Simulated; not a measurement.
# BaTiO3 (Pm-3m): how ε∞ follows the gap

The empty bands of BaTiO3 (Pm-3m) are shifted up rigidly by Δ, and ε∞ is computed for each shift.

Symmetry: Pm-3m, No. 221, cubic system. The conventional cell has a = 4.006 Å, b = 4.006 Å, c = 4.006 Å, α = 90.00°, β = 90.00°, γ = 90.00°. Ba on site b has 12 O at 2.83 Å as nearest neighbours. Ti on site a is surrounded by 6 O at 2.00 Å. Around O on site d lie 2 Ti at 2.00 Å.

Method: PBE, independent particles, k-mesh 6×6×6 with interpolation inside its cells, Gaussian parameter 0.1 eV.

Launch of the response step: `dft run input.yaml --threads 4 --pin off --max-ram 8192MiB --backend cpu --events-out ev --progress --plain --runs-dir out`. The series took 53 s in all, on 4 threads of Intel(R) Xeon(R) Platinum 8488C (Sapphire Rapids) (shared host).

| Δ (eV) | ε∞ |
| --- | --- |
| 0.00 | 6.834 |
| 0.40 | ? |
| 0.80 | 6.089 |
| 1.20 | 5.797 |
| 1.60 | 5.542 |
| 2.00 | 5.319 |

With one effective transition at E₀ and fixed dipole strength, ε∞ − 1 = A/(E₀ + Δ), so 1/(ε∞ − 1) is linear in Δ.

Working, on the rows shown:

| x = Δ (eV) | y = 1/(ε∞ − 1) |
| --- | --- |
| 0 | 0.171409 |
| 0.8 | 0.196502 |
| 1.2 | 0.208464 |
| 1.6 | 0.220167 |
| 2 | 0.231535 |

Means: x̄ = 1.12, ȳ = 0.20562. Σ(x − x̄)(y − ȳ) = 0.07125, Σ(x − x̄)² = 2.368. Slope = 0.07125 / 2.368 = 0.03009; intercept = ȳ − slope · x̄ = 0.17192. Turned back into ε∞, the line misses the rows shown by at most 0.017.

**Question.** Fill in the last column of the withheld row.

**Answer.** At x = 0.4 the line gives y = 0.18395, that is 6.436. The run gave 6.429, so the interpolation is off by 0.0072, 0.5 % of the range in the table.

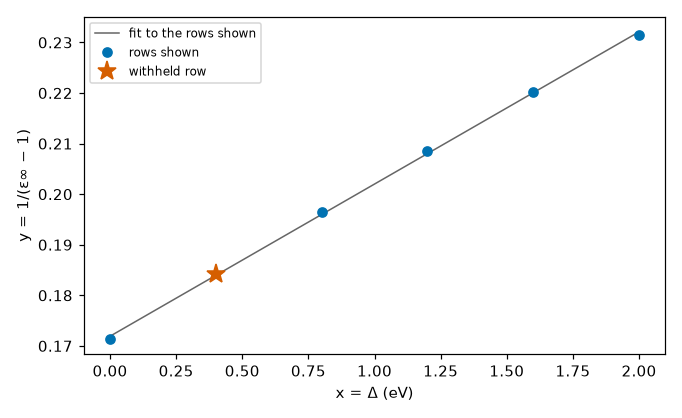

Refitted with all rows, the slope is 0.03004 and the intercept 0.17201. These give E₀ = intercept/slope = 5.7 eV, far above the least direct gap of 1.91 eV: most of the screening comes from transitions well over the edge. Over the first step ε∞ falls by 15 % per eV. Excitons are left out and so are local fields; PBE gaps are as a rule too small. Spin-orbit coupling is left out.
